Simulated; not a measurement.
## The substitutional impurity P_N in Si3N4 (P6_3/m) at charge −1

One charge state (−1) of a substitutional impurity in Si3N4 (P6_3/m), run in a cell of 126 host atoms with 1 N taken out and 1 P put in.

Main program and level: unnamed code; plane-wave PAW DFT, PBEsol; relaxation and single points of a defect supercell at fixed charge in a uniform background.

## Step 1: The starting structure

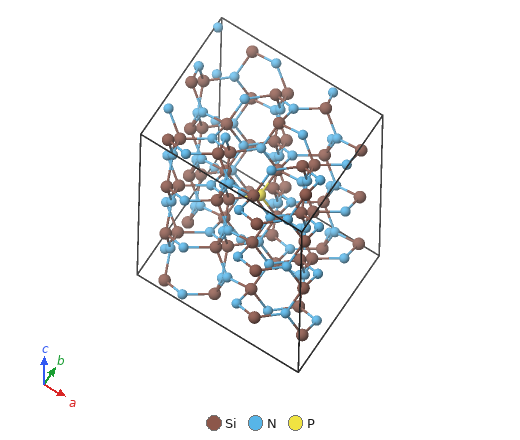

Start, viewed from a free direction; silicon brown, nitrogen blue, phosphorus yellow. Bonds to atoms that aren't drawn are left out. Some periodic images of atoms are drawn too.

The cell holds 126 atoms: 54 Si, 71 N and 1 P. Cell: a = 13.206 Å, b = 13.206 Å, c = 8.731 Å, α = 90.0°, β = 90.0°, γ = 120.0°. It derives from Si3N4 (space group P6_3/m). Nearest the centre at fractional (0.576, 0.453, 0.583): P83 at 0.00 Å, Si101 at 1.74 Å, Si59 at 1.74 Å, Si56 at 1.74 Å, N62 at 2.78 Å, N123 at 2.82 Å, N81 at 2.82 Å, N116 at 2.82 Å. The cell carries charge −1.

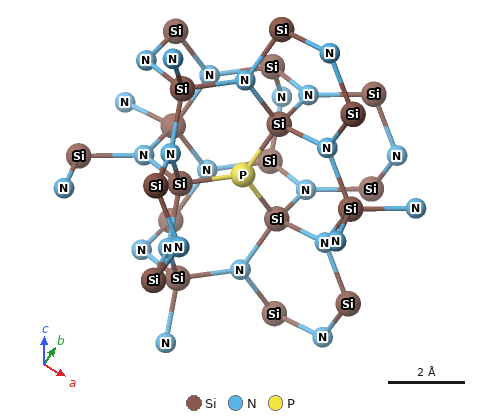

The atoms within 5 Å of the centre.

Screening for the image-charge correction: ε∞ = (4.29, 4.29, 4.37), ε0 = (8.29, 8.29, 8.25), from a response run on this crystal (DFPT, PBEsol) at that run's own cell.

The cell's shortest repeat is 8.7 Å.

The total moment is held at 1 μB.

## Step 2: Relaxation, PBEsol

Random displacements of about 0.05 Å break the site symmetry at the start, so that the relaxation can reach a distorted minimum if there is one. Forces are taken at one point at (¼, ¼, ¼). The cell holds 1 electron more than the neutral one, with a uniform background that keeps it neutral on the whole. The electron count is odd, so at least one spin is unpaired; this run locks the moment at 1 μB.

qm1_M1.relax/input.yaml reads:

```yaml
crystal:
  lattice:
    - [11.43668588, 6.60297367, 0.0]
    - [-11.43668588, 6.60297367, 0.0]
    - [0.0, 0.0, 2.91025578]
  atoms:
    - { symbol: Si, position: [0.01950046, 0.80655545, 0.75] }
    - { symbol: Si, position: [0.3528338, 0.47322211, 0.75] }
    - { symbol: Si, position: [0.68616713, 0.13988878, 0.75] }
    - { symbol: Si, position: [0.21294502, 0.01950046, 0.25] }
    - { symbol: Si, position: [0.54627835, 0.68616713, 0.25] }
    - { symbol: Si, position: [0.87961168, 0.3528338, 0.25] }
    - { symbol: Si, position: [0.13988878, 0.45372165, 0.25] }
    - { symbol: Si, position: [0.47322211, 0.12038832, 0.25] }
    - { symbol: Si, position: [0.80655545, 0.78705498, 0.25] }
    - { symbol: Si, position: [0.19344455, 0.21294502, 0.75] }
    - { symbol: Si, position: [0.52677789, 0.87961168, 0.75] }
    - { symbol: Si, position: [0.86011122, 0.54627835, 0.75] }
    - { symbol: Si, position: [0.12038832, 0.6471662, 0.75] }
    - { symbol: Si, position: [0.45372165, 0.31383287, 0.75] }
    - { symbol: Si, position: [0.78705498, 0.98049954, 0.75] }
    - { symbol: Si, position: [0.31383287, 0.86011122, 0.25] }
    - { symbol: Si, position: [0.6471662, 0.52677789, 0.25] }
    - { symbol: Si, position: [0.98049954, 0.19344455, 0.25] }
    - { symbol: "N", position: [0.0, 0.66666667, 0.75] }
    - { symbol: "N", position: [0.33333333, 0.33333333, 0.75] }
    - { symbol: "N", position: [0.66666667, 0.0, 0.75] }
    - { symbol: "N", position: [0.0, 0.33333333, 0.25] }
    - { symbol: "N", position: [0.33333333, 0.0, 0.25] }
    - { symbol: "N", position: [0.66666667, 0.66666667, 0.25] }
    - { symbol: "N", position: [0.21345843, 0.45653274, 0.75] }
    - { symbol: "N", position: [0.54679176, 0.12319941, 0.75] }
    - { symbol: "N", position: [0.8801251, 0.78986608, 0.75] }
    - { symbol: "N", position: [0.09025902, 0.8801251, 0.25] }
    - { symbol: "N", position: [0.42359235, 0.54679176, 0.25] }
    - { symbol: "N", position: [0.75692569, 0.21345843, 0.25] }
    - { symbol: "N", position: [0.12319941, 0.57640765, 0.25] }
    - { symbol: "N", position: [0.45653274, 0.24307431, 0.25] }
    - { symbol: "N", position: [0.78986608, 0.90974098, 0.25] }
    - { symbol: "N", position: [0.21013392, 0.09025902, 0.75] }
    - { symbol: "N", position: [0.54346726, 0.75692569, 0.75] }
    - { symbol: "N", position: [0.87680059, 0.42359235, 0.75] }
    - { symbol: "N", position: [0.1198749, 0.21013392, 0.25] }
    - { symbol: "N", position: [0.45320824, 0.87680059, 0.25] }
    - { symbol: "N", position: [0.78654157, 0.54346726, 0.25] }
    - { symbol: "N", position: [0.24307431, 0.78654157, 0.75] }
    - { symbol: "N", position: [0.57640765, 0.45320824, 0.75] }
    - { symbol: "N", position: [0.90974098, 0.1198749, 0.75] }
  supercell: [1, 1, 3]
  defects: [{ substitution: { at: 82, symbol: P } }]
total_charge: -1
basis:
  ecutwfc: 420
  xc_grid: 2
hamiltonian:
  xc: pbesol
  pseudopotentials: { kind: paw, paw: { folder: soft_1 }, xc_functional: pbe }
kpoints:
  mp_grid: { grid: [1, 1, 1], shift: [0.25, 0.25, 0.25] }
magnetization:
  spin_polarized: true
  initial_magnetization: 1
  spin_locking: { lock_magnetization: hard }
scf:
  occupations: { method: fixed }
  max_iter: 80
output:
  forces: true
  charged_corrections: { epsilon: [4.29, 4.29, 4.37], static_epsilon: [8.29, 8.29, 8.25] }
relax:
  f_tol: 0.02
  max_steps: 80
  random_displacement: { amplitude: 0.05, seed: 8294 }
checkpoint:
  write: "../qm1_M1.relax.run"
  compress: false
  write_wavefunctions: true
  write_every: 100000
```

Launch:

```sh
> dft run input.yaml --threads 4 --pin off --max-ram 15073MiB --backend cpu --events-out ev --progress --plain --runs-dir out
```

Numbers of over 12 decimals in the logs are rounded to 6 here.

The program printed:

```text
[... repeated set-up lines and file paths are left out, and long positions are rounded to six places ...]
Engine: dft, aarch64-unknown-linux-gnu
Pseudopotentials: kind: paw
Pseudopotential: Si, paw, valence charge 4, recommended cutoff 420 eV (normal), soft_1/Si.paw
Pseudopotential: N, paw, valence charge 5, recommended cutoff 420 eV (normal), soft_1/N.paw
Pseudopotential: P, paw, valence charge 5, recommended cutoff 420 eV (normal), soft_1/P.paw
Functional definition: PBEsol
  exchange = pbesol_x
  correlation = pbesol_c
Crystal: 126 atoms, lattice volume = 1318.628 Å³
Basis set: ecut = 420 eV, 25805 PW (Γ), exchange–correlation on 180×180×120 points (8 copies of the dense FFT grid, shifted against one another)
Bands: 415, of which v1, the nominal top of the filled ones, is band 289 counted from 1 (288 counted from 0)
Symmetry: 1 space group operations
k-points: 1
Non-local potential: Si, projectors of the file, l = 0: 2, l = 1: 2, l = 2: 1
Non-local potential: N, projectors of the file, l = 0: 2, l = 1: 2, l = 2: 1
Non-local potential: P, projectors of the file, l = 0: 2, l = 1: 2, l = 2: 1
PAW form: soft (Blöchl's): semilocal exchange-correlation on the pseudo side does not see the compensation charge
PAW frozen core: Si, regenerated for the run's functional, and the local potential with it (the file was generated under x = pbe(κ = 0.804, μ = 0.219515), c = pbe(β = 0.066725))
PAW frozen core: N, regenerated for the run's functional, and the local potential with it (the file was generated under x = pbe(κ = 0.804, μ = 0.219515), c = pbe(β = 0.066725))
PAW frozen core: P, regenerated for the run's functional, and the local potential with it (the file was generated under x = pbe(κ = 0.804, μ = 0.219515), c = pbe(β = 0.066725))
PAW one-centre angular grid: Si, 110 points (default); XC on 64 Gauss nodes
PAW one-centre angular grid: N, 110 points (default); XC on 64 Gauss nodes
PAW one-centre angular grid: P, 110 points (default); XC on 64 Gauss nodes
Initial density: superposition of atomic densities (chi_scale 0.1, normalization cell, long waves kept (reshape's long-wave potential 0.19 eV rms))
Starting moments: Σ|m| = 1 μB on 126 of 126 sites
Initial wavefunctions: pseudopotential atomic-orbital guess
Functional: x = pbesol(κ = 0.804, μ = 0.123457), c = pbesol(β = 0.046)
SCF iter   1: F=—  HF=-61393.240013 eV  |F-HF|=—  |Δ(HF+E_count)|=         —  Δρ=7.28e-2 (↑7.27e-2 ↓7.28e-2)  dr2=2.98e2  dr2_m=1.14e-1  M=1.000 μB ∫|m|=1.028 μB  β_m=0.30  ethr=3.10e-3  ⟨swp⟩=7.0  Hψ=3170  notcnv=0  defer=246
preconditioner: auto → Resta (q_TF=auto, 2.377 Å⁻¹)  ε∞=3.6  [insulator: Δε(μ)=0.550 eV  Ē_g=15.298 eV  n_scr=282 (ndim 8)  ℏωp=24.6 eV  f_vac=0.009  ε∞_Penn≈3.6]
spin=Collinear: Resta preconditioning applied to the charge; magnetization (m = ρ↑ − ρ↓) channel mixes plain (no charge-response kernel on spin).
SCF iter   2: F=—  HF=-61321.772818 eV  |F-HF|=—  |Δ(HF+E_count)|=    7.15e1  Δρ=3.76e-2 (↑3.76e-2 ↓3.76e-2)  dr2=7.82e1  dr2_m=4.97e-2  M=1.000 μB ∫|m|=1.020 μB  β_m=0.44  ethr=3.10e-3  ⟨swp⟩=4.0  Hψ=1446  notcnv=0  defer=248
SCF iter   3: F=—  HF=-61299.366096 eV  |F-HF|=—  |Δ(HF+E_count)|=    2.24e1  Δρ=1.35e-2 (↑1.35e-2 ↓1.35e-2)  dr2=5.36e0  dr2_m=2.01e-3  M=1.000 μB ∫|m|=1.025 μB  β_m=0.66  ethr=3.10e-3  ⟨swp⟩=5.0  Hψ=2065  notcnv=0  defer=246
SCF iter   4: F=—  HF=-61298.478517 eV  |F-HF|=—  |Δ(HF+E_count)|=   8.88e-1  Δρ=2.43e-3 (↑2.43e-3 ↓2.38e-3)  dr2=2.02e-1  dr2_m=6.13e-4  M=1.000 μB ∫|m|=1.054 μB  β_m=0.75  ethr=9.29e-4  ⟨swp⟩=3.5  Hψ=1173  notcnv=0  defer=248
SCF iter   5: F=—  HF=-61298.500785 eV  |F-HF|=—  |Δ(HF+E_count)|=   2.23e-2  Δρ=6.49e-4 (↑6.49e-4 ↓6.49e-4)  dr2=2.85e-2  dr2_m=7.74e-5  M=1.000 μB ∫|m|=1.063 μB  β_m=0.81  ethr=3.49e-5  ⟨swp⟩=3.5  Hψ=1306  notcnv=0  defer=249
SCF iter   6: F=—  HF=-61298.508876 eV  |F-HF|=—  |Δ(HF+E_count)|=   8.09e-3  Δρ=3.36e-4 (↑3.36e-4 ↓3.29e-4)  dr2=7.58e-3  dr2_m=2.65e-5  M=1.000 μB ∫|m|=1.064 μB  β_m=0.80  ethr=4.94e-6  ⟨swp⟩=4.0  Hψ=1162  notcnv=0  defer=249
SCF iter   7: F=—  HF=-61298.512225 eV  |F-HF|=—  |Δ(HF+E_count)|=   3.35e-3  Δρ=8.29e-5 (↑8.29e-5 ↓8.15e-5)  dr2=5.83e-4  dr2_m=5.77e-7  M=1.000 μB ∫|m|=1.066 μB  β_m=0.90  ethr=1.31e-6  ⟨swp⟩=2.0  Hψ=1177  notcnv=0  defer=249
SCF iter   8: F=—  HF=-61298.512969 eV  |F-HF|=—  |Δ(HF+E_count)|=   7.44e-4  Δρ=5.55e-5 (↑5.55e-5 ↓5.02e-5)  dr2=1.85e-4  dr2_m=2.26e-6  M=1.000 μB ∫|m|=1.066 μB  β_m=0.84  ethr=1.01e-7  ⟨swp⟩=3.0  Hψ=1170  notcnv=0  defer=249
SCF iter   9: F=—  HF=-61298.513036 eV  |F-HF|=—  |Δ(HF+E_count)|=   6.65e-5  Δρ=1.52e-5 (↑1.52e-5 ↓1.42e-5)  dr2=1.62e-5  dr2_m=5.30e-8  M=1.000 μB ∫|m|=1.066 μB  β_m=0.83  ethr=3.21e-8  ⟨swp⟩=2.5  Hψ=1143  notcnv=0  defer=249
SCF iter  10: F=—  HF=-61298.513045 eV  |F-HF|=—  |Δ(HF+E_count)|=   9.18e-6  Δρ=1.10e-5 (↑1.10e-5 ↓7.02e-6)  dr2=9.54e-6  dr2_m=1.85e-7  M=1.000 μB ∫|m|=1.066 μB  β_m=0.70  ethr=1.73e-9  ⟨swp⟩=5.0  Hψ=2186  notcnv=0
SCF iter  11: F=-61298.513044 eV  HF=-61298.513044 eV  |F-HF|=1.67e-7  |Δ(HF+E_count)|=   6.11e-7  Δρ=2.23e-6 (↑2.23e-6 ↓2.17e-6)  dr2=2.20e-7  dr2_m=7.39e-10  M=1.000 μB ∫|m|=1.066 μB  ethr=1.65e-9  ⟨swp⟩=4.0  Hψ=1852  notcnv=0
SCF 1 converged in 11 iterations: F = -61298.513044 eV  dr2 = 2.20e-7
  greatest PAW one-centre occupation: 0.839 electrons in one spin orbital (limit 2), on the P atom at site 82 (counted from 0), in its partial waves of l = 0
relax step   1: F+E_penalty+E_count = -61298.51304445 eV  Δ(F+E_penalty+E_count) = +0.000e0 eV  max|allowed force component| = 1.357e1 eV/Å  Δτ_max = 0.0000 Å  (11 SCF iters, dr2 threshold 1.00e-5 eV, accepted)
[... the SCF cycles and remarks between the steps are left out from here to the last step ...]
relax step   2: F+E_penalty+E_count = -61305.32831756 eV  Δ(F+E_penalty+E_count) = -6.815e0 eV  max|allowed force component| = 3.924e0 eV/Å  Δτ_max = 0.1948 Å  (8 SCF iters, dr2 threshold 1.00e-4 eV, accepted)
relax step   3: F+E_penalty+E_count = -61308.19960199 eV  Δ(F+E_penalty+E_count) = -2.871e0 eV  max|allowed force component| = 1.038e0 eV/Å  Δτ_max = 0.1961 Å  (6 SCF iters, dr2 threshold 1.00e-4 eV, accepted)
relax step   4: F+E_penalty+E_count = -61308.52533771 eV  Δ(F+E_penalty+E_count) = -3.257e-1 eV  max|allowed force component| = 1.301e0 eV/Å  Δτ_max = 0.2000 Å  (7 SCF iters, dr2 threshold 7.55e-5 eV, accepted)
relax step   5: F+E_penalty+E_count = -61308.73026930 eV  Δ(F+E_penalty+E_count) = -2.049e-1 eV  max|allowed force component| = 1.063e0 eV/Å  Δτ_max = 0.1946 Å  (5 SCF iters, dr2 threshold 1.00e-4 eV, accepted)
relax step   6: F+E_penalty+E_count = -61308.89461616 eV  Δ(F+E_penalty+E_count) = -1.643e-1 eV  max|allowed force component| = 7.045e-1 eV/Å  Δτ_max = 0.1918 Å  (5 SCF iters, dr2 threshold 1.00e-4 eV, accepted)
relax step   7: F+E_penalty+E_count = -61308.95208701 eV  Δ(F+E_penalty+E_count) = -5.747e-2 eV  max|allowed force component| = 4.011e-1 eV/Å  Δτ_max = 0.0731 Å  (5 SCF iters, dr2 threshold 1.00e-4 eV, accepted)
relax step   8: F+E_penalty+E_count = -61308.42230290 eV  Δ(F+E_penalty+E_count) = +5.298e-1 eV  max|allowed force component| = 1.767e0 eV/Å  Δτ_max = 0.2000 Å  (6 SCF iters, dr2 threshold 5.22e-5 eV, rejected (line search))
relax step   9: F+E_penalty+E_count = -61308.97348650 eV  Δ(F+E_penalty+E_count) = -2.140e-2 eV  max|allowed force component| = 9.836e-2 eV/Å  Δτ_max = 0.0326 Å  (9 SCF iters, accepted)
relax step  10: F+E_penalty+E_count = -61308.97524917 eV  Δ(F+E_penalty+E_count) = -1.763e-3 eV  max|allowed force component| = 3.286e-2 eV/Å  Δτ_max = 0.0114 Å  (5 SCF iters, dr2 threshold 6.05e-7 eV, accepted)
SCF iter   1: F=—  HF=-61308.976213 eV  |F-HF|=—  |Δ(HF+E_count)|=         —  Δρ=1.03e-4 (↑1.03e-4 ↓9.91e-5)  dr2=4.05e-4  dr2_m=4.25e-6  M=1.000 μB ∫|m|=1.042 μB  β_m=0.30  ethr=7.07e-7  ⟨swp⟩=5.0  Hψ=1595  notcnv=0  defer=249
SCF iter   2: F=—  HF=-61308.976145 eV  |F-HF|=—  |Δ(HF+E_count)|=   6.79e-5  Δρ=7.40e-5 (↑7.40e-5 ↓7.12e-5)  dr2=2.01e-4  dr2_m=2.31e-6  M=1.000 μB ∫|m|=1.042 μB  β_m=0.65  ethr=7.02e-8  ⟨swp⟩=1.5  Hψ=847  notcnv=0  defer=249
SCF iter   3: F=—  HF=-61308.976063 eV  |F-HF|=—  |Δ(HF+E_count)|=   8.21e-5  Δρ=1.23e-5 (↑1.23e-5 ↓1.18e-5)  dr2=5.35e-6  dr2_m=4.96e-8  M=1.000 μB ∫|m|=1.042 μB  β_m=0.62  ethr=3.48e-8  ⟨swp⟩=2.0  Hψ=1055  notcnv=0  defer=249
SCF iter   4: F=—  HF=-61308.975595 eV  |F-HF|=—  |Δ(HF+E_count)|=   4.68e-4  Δρ=4.47e-6 (↑4.47e-6 ↓4.28e-6)  dr2=7.14e-7  dr2_m=6.87e-9  M=1.000 μB ∫|m|=1.042 μB  β_m=0.77  ethr=9.28e-10  ⟨swp⟩=2.0  Hψ=1140  notcnv=0  defer=249
SCF iter   5: F=-61308.975595 eV  HF=-61308.975595 eV  |F-HF|=3.71e-8  |Δ(HF+E_count)|=   2.93e-8  Δρ=1.29e-6 (↑1.27e-6 ↓1.29e-6)  dr2=9.30e-8  dr2_m=2.89e-10  M=1.000 μB ∫|m|=1.042 μB  ethr=1.73e-11  ⟨swp⟩=4.5  Hψ=2430  notcnv=0
SCF 11 converged in 5 iterations: F = -61308.975595 eV  dr2 = 9.30e-8
relax step  11: F+E_penalty+E_count = -61308.97559495 eV  Δ(F+E_penalty+E_count) = -3.458e-4 eV  max|allowed force component| = 7.144e-3 eV/Å  Δτ_max = 0.0044 Å  (5 SCF iters, accepted)
NSCF: frozen V_eff on 1 k-points
the band table was solved once a step of the walk had ended and its energy, with any forces and stress, was formed, with the checks that follow a solve (4243 applications of the Hamiltonian). They found nothing against the state; [...]
SCF converged after 5 iterations
Magnetization: 1.0000 μB (289.0000 up, 288.0000 down)
Absolute magnetization: 1.0435 μB (∫|ρ↑−ρ↓|, with the PAW one-centre terms)
Spin contamination: 0.0016 ħ² per cell (⟨S²⟩ above its minimum at these occupations)
Per-site moments (μB) at R_I (Å): [(0.000203555, 0.713232), (9.658702659506927e-5, 0.711764), (7.395431373680305e-5, 0.715193), [... 123 left out ...]
Free energy (F): -61308.975595 eV
Harris-Foulkes:  -61308.975595 eV  (|F-HF|=3.71e-8)
Internal energy: -61308.975595 eV  (E = F + TS)
E sigma→0 (E₀):  -61308.975595 eV
Fermi energy:    11.416106 (↑ 11.416106, ↓ 8.567027) eV
--- Per-component energies (eV) ---
  E_band       = 546.721878
  E_kinetic    = 11931.582675
  E_local      = -18142.517242  (includes V_loc(G=0)·N_el)
  E_nonlocal   = 3680.305669
  E_hartree    = 6404.185424
  E_xc         = -7406.594739
  E_vxc        = -8142.626768  (∫ρ·V_xc dr)
  E_paw        = -36218.041017  (= ΣΔE_a)
  E_vpaw       = -1588.455747  (= ΣTr[D̂ρ^β])
  E_aug_tail   = 0.063798  (compensation charges beyond the density's cutoff)
  E_ewald      = -21561.705552
  E_core_change = 3.745390  (= ΣΔE_core)
  E_smearing   = -0.000000  (= −TS)
  E_closure    = 0.000000  (closes the sum)
  E_deformation_potential = -16.379451  (in the stress; not in F)
  Σ components = -61308.975595   (vs F -61308.975595, Δ=0.00e0)
--- Forces (eV/Å), atoms counted from 1 ---
  atom   1  Si    -0.00010630    -0.00157361    -0.00086040
  atom   2  Si    -0.00042162    -0.00051401     0.00067483
  [... 53 atoms left out ...]
  atom  56  Si     0.00143709     0.00005002     0.00058062
  [... 2 atoms left out ...]
  atom  59  Si    -0.00545182     0.00414008    -0.00279228
  [... 2 atoms left out ...]
  atom  62  N      0.00025958    -0.00063155     0.00026034
  [... 11 atoms left out ...]
  atom  74  N      0.00219099    -0.00092555     0.00235461
  [... 6 atoms left out ...]
  atom  81  N      0.00668529     0.00714361    -0.00122363
  [... 1 atom left out ...]
  atom  83  P      0.00048103    -0.00703278     0.00059796
  [... 17 atoms left out ...]
  atom 101  Si     0.00070466     0.00097731    -0.00484189
  [... 6 atoms left out ...]
  atom 108  N      0.00065942     0.00092783     0.00176220
  [... 7 atoms left out ...]
  atom 116  N      0.00326761    -0.00396517    -0.00289911
  [... 6 atoms left out ...]
  atom 123  N      0.00068559    -0.00031238     0.00405710
  [... 3 atoms left out ...]
  max |Σ_I F_I| component: 1.10e-4 eV/Å
--- Charged-cell corrections in eV (Makov–Payne, q = -1.000 e, ε = [8.290, 8.290, 8.250]) ---
  F (periodic)     = -61308.975595  (uncorrected; the corrections below are reported, never added to it)
  E_corr1          = +0.218289  (monopole, q²α_M/2ε̄L, of the cell on which ε is isotropic)
  F Makov-Payne    = -61308.757305  (F + E_corr1; no measured alignment; for a localised charge, not one spread in a band: unchecked)
  no potential alignment in this run, which stands beside a crystal: run the host's input off dft write-host-input, and read the two finished runs by dft place-levels (neither reads a slab, a wire or a sheet, whose cell leaves a vacuum)
--- Band table (eV) ---
  k-point 0 ↑: bands = ["-9.8371", "-9.6941", "-9.5562", "-9.2003", [... 407 left out ...] "17.1810", "17.2211", "17.2471", "17.2775"]
  k-point 0 ↓: bands = ["-9.8346", "-9.6925", "-9.5462", "-9.1981", [... 407 left out ...] "17.1907", "17.2353", "17.2549", "17.2876"]
--- Relaxed structure (11 steps of the walk, 10 accepted, 0 SCFs on fresh bases) ---
  F+E_penalty+E_count = -61308.97559495 eV   max|allowed force component| = 7.144e-3 eV/Å
  atoms:
    - { symbol: Si, position: [0.020994, 0.808087, 0.249411] }
    - { symbol: Si, position: [0.353236, 0.473325, 0.249617] }
    [... 53 atoms left out ...]
    - { symbol: Si, position: [0.428787, 0.291153, 0.583415] }
    [... 2 atoms left out ...]
    - { symbol: Si, position: [0.656238, 0.532346, 0.401225] }
    [... 2 atoms left out ...]
    - { symbol: N, position: [0.322644, 0.329199, 0.583049] }
    [... 11 atoms left out ...]
    - { symbol: N, position: [0.438933, 0.230417, 0.409451] }
    [... 6 atoms left out ...]
    - { symbol: N, position: [0.800973, 0.561051, 0.410160] }
    [... 1 atom left out ...]
    - { symbol: P, position: [0.604589, 0.421385, 0.594555] }
    [... 17 atoms left out ...]
    - { symbol: Si, position: [0.663969, 0.540623, 0.788798] }
    [... 6 atoms left out ...]
    - { symbol: N, position: [0.668297, 0.672774, 0.749363] }
    [... 7 atoms left out ...]
    - { symbol: N, position: [0.431727, 0.223844, 0.755478] }
    [... 6 atoms left out ...]
    - { symbol: N, position: [0.804623, 0.561007, 0.753247] }
    [... 3 atoms left out ...]
```

Wall time 9.8 min (4 threads of Arm Neoverse V2, shared host); peak memory 5.5 GiB; 39 min of CPU time.

(Continued in part 2 of 2.)

[Logs are printed without paths, hosts, clocks, repeated set-up lines and the standing remarks that a program may print on its own settings, such as how far it seeks lower states.]

[Hosts, paths, dates, database ids (printed as entryN), source tags and the programs' standing remarks are cut or masked in the printed files.]

[A defect's name tells the site on which it was built; relaxed atoms can leave that site.]

[For some hosts the program warned that the k-mesh of the response run may be too coarse for force constants and the static dielectric constant; such warnings are not shown here.]
